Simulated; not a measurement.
## Charge state 0 of Ga_i (6-fold void) in GaP (F-43m)

One charge state (0) of a self-interstitial in GaP (F-43m), run in a cell of 54 host atoms with 1 Ga put in.

Program: an electronic-structure code. Level of theory: plane-wave PAW DFT, r2SCAN and HSE06; relaxation and single points of a defect supercell. Results are calculated unless marked as measured.

## 1. The starting structure

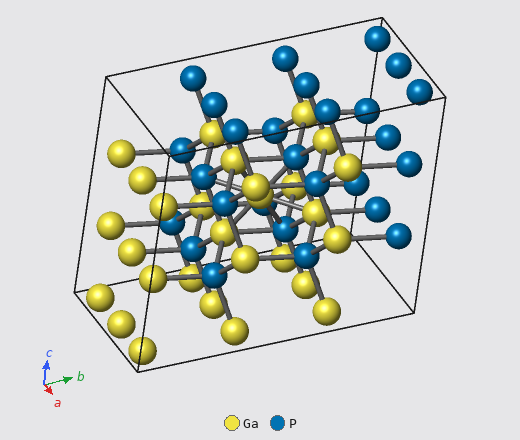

Start, viewed slightly off an axis; gallium yellow, phosphorus blue. Bonds to atoms that aren't drawn are left out.

The cell holds 55 atoms: 28 Ga and 27 P. Its edges and angles: a = 11.565 Å, b = 11.565 Å, c = 11.565 Å, α = 60.0°, β = 60.0°, γ = 60.0°. It derives from GaP (space group F-43m). Nearest the centre at fractional (0.292, 0.792, 0.792): Ga55 at 0.00 Å, Ga35 at 2.26 Å, Ga31 at 2.26 Å, Ga23 at 2.26 Å, P16 at 2.26 Å, P12 at 2.26 Å, P18 at 2.26 Å, P54 at 3.54 Å.

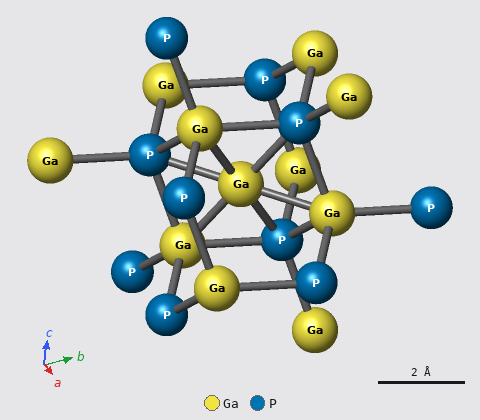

The atoms within 5 Å of the centre.

Coordinates:

```xyz
55
Lattice="0.0000 8.1774 8.1774 8.1774 0.0000 8.1774 8.1774 8.1774 0.0000" Properties=species:S:1:pos:R:3 pbc="T T T"
Ga    0.0000    0.0000    0.0000
P     4.0887    4.0887    4.0887
Ga    2.7258    2.7258    0.0000
P     6.8145    6.8145    4.0887
Ga    5.4517    5.4517    0.0000
P     9.5404    9.5404    4.0887
Ga    2.7258    0.0000    2.7258
P     6.8145    4.0887    6.8145
Ga    5.4516    2.7258    2.7258
P     9.5403    6.8145    6.8145
Ga    8.1774    5.4517    2.7258
P    12.2662    9.5404    6.8145
Ga    5.4517    0.0000    5.4517
P     9.5404    4.0887    9.5404
Ga    8.1774    2.7258    5.4517
P    12.2662    6.8145    9.5404
Ga   10.9033    5.4517    5.4517
P    14.9920    9.5404    9.5404
Ga    0.0000    2.7258    2.7258
P     4.0887    6.8145    6.8145
Ga    2.7258    5.4516    2.7258
P     6.8145    9.5403    6.8145
Ga    5.4517    8.1774    2.7258
P     9.5404   12.2662    6.8145
Ga    2.7258    2.7258    5.4516
P     6.8145    6.8145    9.5403
Ga    5.4516    5.4516    5.4516
P     9.5403    9.5403    9.5403
Ga    8.1774    8.1774    5.4516
P    12.2662   12.2662    9.5403
Ga    5.4517    2.7258    8.1774
P     9.5404    6.8145   12.2662
Ga    8.1774    5.4516    8.1774
P    12.2662    9.5403   12.2662
Ga   10.9033    8.1774    8.1774
P    14.9920   12.2662   12.2662
Ga    0.0000    5.4517    5.4517
P     4.0887    9.5404    9.5404
Ga    2.7258    8.1774    5.4517
P     6.8145   12.2662    9.5404
Ga    5.4517   10.9033    5.4517
P     9.5404   14.9920    9.5404
Ga    2.7258    5.4517    8.1774
P     6.8145    9.5404   12.2662
Ga    5.4516    8.1774    8.1774
P     9.5403   12.2662   12.2662
Ga    8.1774   10.9033    8.1774
P    12.2662   14.9920   12.2662
Ga    5.4517    5.4517   10.9033
P     9.5404    9.5404   14.9920
Ga    8.1774    8.1774   10.9033
P    12.2662   12.2662   14.9920
Ga   10.9033   10.9033   10.9033
P    14.9920   14.9920   14.9920
Ga   12.9477    8.8589    8.8589
```

The host's dielectric constants go in as inputs: 10.68 for the electrons alone, 12.72 with the ions, computed on the host (DFPT, PBEsol).

The cell's shortest repeat is 11.6 Å.

The total moment is held at 1 μB.

## 2. Relaxing the atoms, r2SCAN

Each atom starts 0.05 Å or so off its site in a random direction: a symmetric start keeps its symmetry, and would miss off-centre moves and Jahn–Teller distortions. Forces are taken on a 2×2×2 shifted mesh. The electron count is odd, so at least one spin is unpaired; this run locks the moment at 1 μB.

q0_M1.relax/input.yaml reads:

```yaml
crystal:
  lattice:
    - [0.0, 2.7258125, 2.7258125]
    - [2.7258125, 0.0, 2.7258125]
    - [2.7258125, 2.7258125, 0.0]
  atoms:
    - { symbol: Ga, position: [0.0, 0.0, 0.0] }
    - { symbol: P, position: [0.75, 0.75, 0.75] }
  supercell: [3, 3, 3]
  defects:
    - { interstitial: { symbol: Ga, position: [0.291667, 0.791667, 0.791667] } }
basis:
  ecutwfc: 500
  xc_grid: 2
hamiltonian:
  xc: r2scan
  pseudopotentials: { kind: paw, paw: { folder: soft_1 } }
kpoints:
  mp_grid: { grid: [2, 2, 2], shift: [0.5, 0.5, 0.5] }
magnetization:
  spin_polarized: true
  initial_magnetization: 1
  spin_locking: { lock_magnetization: hard }
scf:
  occupations: { method: fixed }
  max_iter: 60
output:
  forces: true
  charged_corrections:
    epsilon: 10.68
    static_epsilon: 12.72
    defect_position: [0.291667, 0.791667, 0.791667]
relax:
  f_tol: 0.02
  max_steps: 60
  random_displacement: { amplitude: 0.05, seed: 8846 }
checkpoint:
  write: "../q0_M1.relax.run"
  compress: false
  write_wavefunctions: true
  write_every: 100000
```

Launch:

```bash
dft run input.yaml --threads 32 --pin off --max-ram 84787MiB --backend cuda --events-out ev --progress --plain --runs-dir out --max-vram 78GiB
```

Numbers of over 12 decimals in the logs are rounded to 6 here.

Log:

```text
[... repeated set-up lines and file paths are left out, and long positions are rounded to six places ...]
Warning: This run holds its total moment fixed (magnetization.spin_locking.lock_magnetization: hard) and mixes its density by anderson or broyden (scf.mixing.algorithm, typed or taken by auto). [...]
Engine: dft, aarch64-unknown-linux-gnu
Pseudopotentials: kind: paw
Pseudopotential: Ga, paw, valence charge 13, recommended cutoff 500 eV (meta_gga), soft_1/Ga.paw
Pseudopotential: P, paw, valence charge 5, recommended cutoff 500 eV (meta_gga), soft_1/P.paw
Functional definition: r2SCAN
  parameter k0 = 0.174
  parameter k1 = 0.065
  parameter a1 = 4.9479
  exchange = r2scan_x(k0 = k0, k1 = k1, a1 = a1)
  correlation = r2scan_c
[...]
Crystal: 55 atoms, lattice volume = 1093.658 Å³
Basis set: ecut = 500 eV, 27725 PW (Γ), exchange–correlation on 180×180×180 points (8 copies of the dense FFT grid, shifted against one another)
Bands: 305, of which v1, the nominal top of the filled ones, is band 250 counted from 1 (249 counted from 0)
Symmetry: 1 space group operations
k-points: 4 of 8 (time reversal used)
Non-local potential: Ga, projectors of the file, l = 0: 2, l = 1: 2, l = 2: 3, l = 3: 1
Non-local potential: P, projectors of the file, l = 0: 2, l = 1: 2, l = 2: 1
PAW form: soft (Blöchl's): semilocal exchange-correlation on the pseudo side does not see the compensation charge
PAW frozen core: Ga, regenerated for the run's functional (the file was generated under x = pbe(κ = 0.804, μ = 0.219515), c = pbe(β = 0.066725))
PAW frozen core: P, regenerated for the run's functional (the file was generated under x = pbe(κ = 0.804, μ = 0.219515), c = pbe(β = 0.066725))
PAW one-centre angular grid: Ga, 590 points (default); XC on 160 Gauss nodes
PAW one-centre angular grid: P, 302 points (default); XC on 160 Gauss nodes
Initial density: superposition of atomic densities (chi_scale 0.1, normalization cell)
Starting moments: Σ|m| = 1 μB on 55 of 55 sites
Initial wavefunctions: pseudopotential atomic-orbital guess
[...]
Functional: x = r2scan, c = r2scan; τ floored in thin density (d = 2e-4 eV/Å³)
SCF iter   1: F=—  HF=-126646.624439 eV  |Δ(HF+E_count)|=         —  Δρ=2.48e-2 (↑2.38e-2 ↓2.48e-2)  dr2=2.29e1  dr2_τ=1.42e-1  dr2_m=3.73e-2  M=1.000 μB ∫|m|=1.016 μB  Hψ=8694
preconditioner: auto → Resta (q_TF=auto, 2.394 Å⁻¹)  ε∞=4.1  [insulator: Δε(μ)=0.378 eV  Ē_g=14.301 eV  n_scr=258 (ndim 8)  ℏωp=25.1 eV  f_vac=0.000  ε∞_Penn≈4.1]
spin=Collinear: Resta preconditioning applied to the charge; magnetization (m = ρ↑ − ρ↓) channel mixes plain (no charge-response kernel on spin).
SCF iter   2: F=—  HF=-126645.701522 eV  |Δ(HF+E_count)|=   9.23e-1  Δρ=1.86e-2 (↑1.86e-2 ↓1.84e-2)  dr2=1.15e1  dr2_τ=1.53e-2  dr2_m=1.72e-3  M=1.000 μB ∫|m|=1.124 μB  Hψ=2712  κ⁻¹=1.0e0(r=1)
[...]
SCF iter  12: F=-126646.127737 eV  HF=-126646.127735 eV  |Δ(HF+E_count)|=   8.69e-6  Δρ=6.44e-6 (↑6.38e-6 ↓6.44e-6)  dr2=7.57e-7  dr2_τ=6.31e-9  dr2_m=7.57e-9  M=1.000 μB ∫|m|=1.118 μB  Hψ=6802
SCF 1 converged in 12 iterations: F = -126646.127737 eV  dr2 = 7.57e-7
  greatest PAW one-centre occupation: 0.993 electrons in one spin orbital (limit 2), on the Ga atom at site 54 (counted from 0), in its partial waves of l = 2
relax step   1: F+E_penalty+E_count = -126646.12773712 eV  Δ(F+E_penalty+E_count) = +0.000e0 eV  max|allowed force component| = 3.031e0 eV/Å  Δτ_max = 0.0000 Å  (12 SCF iters, dr2 threshold 1.00e-5 eV, accepted)
[... the SCF cycles and remarks between the steps are left out from here to the last step ...]
relax step   2: F+E_penalty+E_count = -126647.87747698 eV  Δ(F+E_penalty+E_count) = -1.750e0 eV  max|allowed force component| = 1.397e0 eV/Å  Δτ_max = 0.1209 Å  (8 SCF iters, dr2 threshold 1.00e-4 eV, accepted)
relax step   3: F+E_penalty+E_count = -126648.30387406 eV  Δ(F+E_penalty+E_count) = -4.264e-1 eV  max|allowed force component| = 5.393e-1 eV/Å  Δτ_max = 0.2000 Å  (8 SCF iters, dr2 threshold 1.00e-4 eV, accepted)
relax step   4: F+E_penalty+E_count = -126648.53170951 eV  Δ(F+E_penalty+E_count) = -2.278e-1 eV  max|allowed force component| = 4.176e-1 eV/Å  Δτ_max = 0.1967 Å  (8 SCF iters, dr2 threshold 4.34e-5 eV, accepted)
relax step   5: F+E_penalty+E_count = -126648.69775592 eV  Δ(F+E_penalty+E_count) = -1.660e-1 eV  max|allowed force component| = 3.599e-1 eV/Å  Δτ_max = 0.1959 Å  (8 SCF iters, dr2 threshold 2.60e-5 eV, accepted)
relax step   6: F+E_penalty+E_count = -126648.80760618 eV  Δ(F+E_penalty+E_count) = -1.099e-1 eV  max|allowed force component| = 2.803e-1 eV/Å  Δτ_max = 0.1950 Å  (7 SCF iters, dr2 threshold 7.76e-5 eV, accepted)
relax step   7: F+E_penalty+E_count = -126648.91868705 eV  Δ(F+E_penalty+E_count) = -1.111e-1 eV  max|allowed force component| = 2.583e-1 eV/Å  Δτ_max = 0.2000 Å  (8 SCF iters, dr2 threshold 4.77e-5 eV, accepted)
relax step   8: F+E_penalty+E_count = -126648.93507410 eV  Δ(F+E_penalty+E_count) = -1.639e-2 eV  max|allowed force component| = 2.453e-1 eV/Å  Δτ_max = 0.1921 Å  (8 SCF iters, dr2 threshold 4.05e-5 eV, accepted)
relax step   9: F+E_penalty+E_count = -126648.95827702 eV  Δ(F+E_penalty+E_count) = -2.320e-2 eV  max|allowed force component| = 7.080e-2 eV/Å  Δτ_max = 0.0345 Å  (6 SCF iters, dr2 threshold 5.11e-5 eV, accepted)
relax step  10: F+E_penalty+E_count = -126648.95928772 eV  Δ(F+E_penalty+E_count) = -1.011e-3 eV  max|allowed force component| = 4.505e-2 eV/Å  Δτ_max = 0.0261 Å  (8 SCF iters, dr2 threshold 4.17e-7 eV, accepted)
[...]
relax step  11: F+E_penalty+E_count = -126648.96023627 eV  Δ(F+E_penalty+E_count) = -9.485e-4 eV  max|allowed force component| = 8.738e-3 eV/Å  Δτ_max = 0.0056 Å  (8 SCF iters, accepted)
[...]
NSCF: frozen V_eff on 4 k-points
the band table was solved once a step of the walk had ended and its energy, with any forces and stress, was formed, with the checks that follow a solve (11828 applications of the Hamiltonian). They found nothing against the state; [...]
[...]
iter 1 solved again at ethr=3.30e-12 eV; its pass at ethr=3.10e-3 eV (dr2=1.65e-8 eV) is discarded
SCF iter   1: F=—  HF=-126648.960236 eV  |Δ(HF+E_count)|=         —  Δρ=6.17e-7 (↑6.17e-7 ↓5.93e-7)  dr2=1.63e-8  dr2_τ=6.14e-11  dr2_m=4.48e-11  M=1.000 μB ∫|m|=1.046 μB  Hψ=8772
[...]
SCF iter   2: F=-126648.960236 eV  HF=-126648.960236 eV  |Δ(HF+E_count)|=   8.28e-9  Δρ=4.73e-7 (↑4.70e-7 ↓4.73e-7)  dr2=9.73e-9  dr2_τ=3.10e-11  dr2_m=2.37e-12  M=1.000 μB ∫|m|=1.046 μB  Hψ=4468
SCF 12 converged in 2 iterations: F = -126648.960236 eV  dr2 = 9.73e-9
[...]
NSCF: frozen V_eff on 4 k-points
the band table was solved once a step of the walk had ended and its energy, with any forces and stress, was formed, with the checks that follow a solve (8694 applications of the Hamiltonian). They found nothing against the state; [...]
SCF converged after 2 iterations
Stability not checked: this state was not tested for a lower state beside it, because the mixer in use, unlike msr1, does not test its closes by its own steps (another_mixer; see scf.mixing.algorithm and scf.lower_state_search)
Magnetization: 1.0000 μB (250.0000 up, 249.0000 down)
Absolute magnetization: 1.0292 μB (∫|ρ↑−ρ↓|, with the PAW one-centre terms)
Spin contamination: 0.0005 ħ² per cell (⟨S²⟩ above its minimum at these occupations)
Per-site moments (μB) at R_I (Å): [(0.005673, 0.970131), (0.00642062, 0.969432), (0.0040394, 0.971815), [... 6 left out ...]
Free energy (F): -126648.960236 eV
Harris-Foulkes:  -126648.960236 eV  (|F-HF|=9.62e-9)
Internal energy: -126648.960236 eV  (E = F + TS)
E sigma→0 (E₀):  -126648.960236 eV
Fermi energy:    9.064043 (↑ 9.125856, ↓ 7.541752) eV
--- Per-component energies (eV) ---
  E_band       = -1798.017632
  E_kinetic    = 4983.245777
  E_local      = -46951.164044  (includes V_loc(G=0)·N_el)
  E_nonlocal   = -1694.546872
  E_hartree    = 28555.063094
  E_xc         = -3458.277075
  E_vxc        = -3391.530073  (∫ρ·V_xc dr)
  E_paw        = -71463.085408  (= ΣΔE_a)
  E_vpaw       = -12017.290040  (= ΣTr[D̂ρ^β])
  E_aug_tail   = 0.000879  (compensation charges beyond the density's cutoff)
  E_vtau       = 163.140477  (kinetic-family band-sum trace: ∫τ·v_τ [+ j·A + Jᵃ·Aᵃ] dr)
  E_ewald      = -36599.458018
  E_core_change = -20.738570  (= ΣΔE_core)
  E_smearing   = -0.000000  (= −TS)
  E_closure    = -0.000000  (closes the sum)
  Σ components = -126648.960236   (vs F -126648.960236, Δ=0.00e0)
--- Forces (eV/Å), atoms counted from 1 ---
  atom   1  Ga    -0.00351224    -0.00121509     0.00037586
  atom   2  P      0.00217763     0.00142792     0.00275152
  [... 2 atoms left out ...]
  atom   5  Ga     0.00212964     0.00163880    -0.00078238
  [... 1 atom left out ...]
  [... 49 more lines of this table ...]
  max |Σ_I F_I| component: 3.72e-4 eV/Å
--- Band table (eV; the first three rows and the last of 8) ---
  k-point 0 ↑: bands = ["-8.2162", "-8.2150", "-8.2002", "-8.1654", "-8.1568", "-8.1566", "-8.0854", "-8.0708", "-8.0707", "-8.0154", [... rest cut ...]
  k-point 1 ↑: bands = ["-8.2163", "-8.2146", "-8.2010", "-8.1665", "-8.1567", "-8.1560", "-8.0845", "-8.0705", "-8.0699", "-8.0171", [... rest cut ...]
--- Relaxed structure (11 steps of the walk, 11 accepted, 0 SCFs on fresh bases) ---
  F+E_penalty+E_count = -126648.96023627 eV   max|allowed force component| = 8.738e-3 eV/Å
  atoms:
    - { symbol: Ga, position: [-0.004602, 0.002598, 0.001900] }
    - { symbol: P, position: [0.246802, 0.251642, 0.250931] }
    [... 2 atoms left out ...]
    - { symbol: Ga, position: [-0.004897, 0.002725, 0.668400] }
    [... 1 atom left out ...]
  [... 49 more lines of this table ...]
```

Wall time 29 s (1 × NVIDIA GB200 with 32 threads of Arm Neoverse V2, shared host); peak memory 5.1 GiB.

The steps of the relaxation:

```tsv
step	energy less that of the first step (eV)	largest force component (eV/Å)
1	0.0000	3.0308
2	-1.7497	1.3970
3	-2.1761	0.5393
4	-2.4040	0.4176
5	-2.5700	0.3599
6	-2.6799	0.2803
7	-2.7909	0.2583
8	-2.8073	0.2453
9	-2.8305	0.0708
10	-2.8316	0.0451
11	-2.8325	0.0087
```

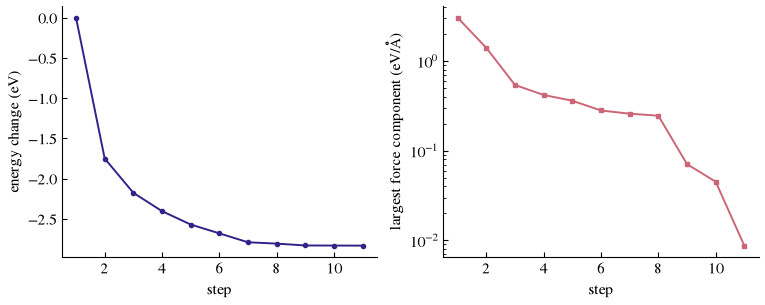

Energy and largest force along the relaxation.

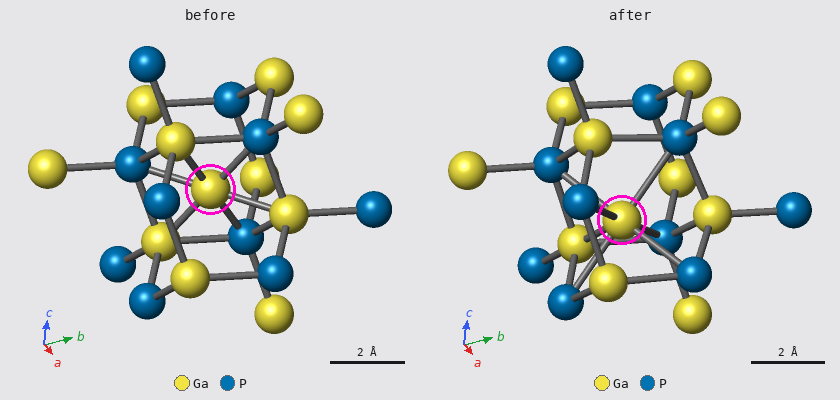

Before and after: the atoms that start within 5 Å of the centre. Ga55, which moves most, is ringed if it is among them.

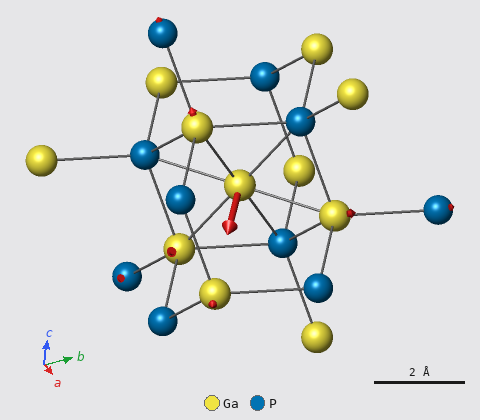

Displacements in the relaxation from the typed sites near the centre, exaggerated, the mean shift taken out; the longest in the cell stands for 1.14 Å.

The atoms that moved most (Å, from the sites as typed, ahead of the random displacement, the mean shift of all atoms taken out):

```tsv
atom	dx	dy	dz	length
Ga55	-0.692	0.645	0.646	1.145
Ga35	-0.094	-0.119	-0.119	0.193
Ga23	0.110	-0.105	0.087	0.175
Ga31	0.110	0.086	-0.105	0.175
Ga53	-0.080	0.085	0.085	0.144
P10	-0.053	-0.077	-0.077	0.121
P4	0.066	-0.067	0.041	0.103
P8	0.066	0.041	-0.067	0.103
```

The largest force component ends at 0.0087 eV/Å, within the tolerance of 0.02 eV/Å. The energy fell by 2.83 eV, counted from the randomly displaced start.

Neighbours of Ga55 at the end:

```tsv
atom	distance (Å)
Ga35	2.505
Ga53	2.541
Ga23	2.541
Ga31	2.541
P16	2.748
P28	2.749
P12	2.750
P18	2.786
P34	2.787
P30	2.788
```

[end of part 1 of 2]

[Logs are printed without paths, hosts, clocks, repeated set-up lines and the standing remarks that a program may print on its own settings, such as how far it seeks lower states.]

[Hosts, paths, dates, database ids (printed as entryN), source tags and the programs' standing remarks are cut or masked in the printed files.]

[A defect's name tells the site on which it was built; relaxed atoms can leave that site.]

[For some hosts the program warned that the k-mesh of the response run may be too coarse for force constants and the static dielectric constant; such warnings are not shown here.]
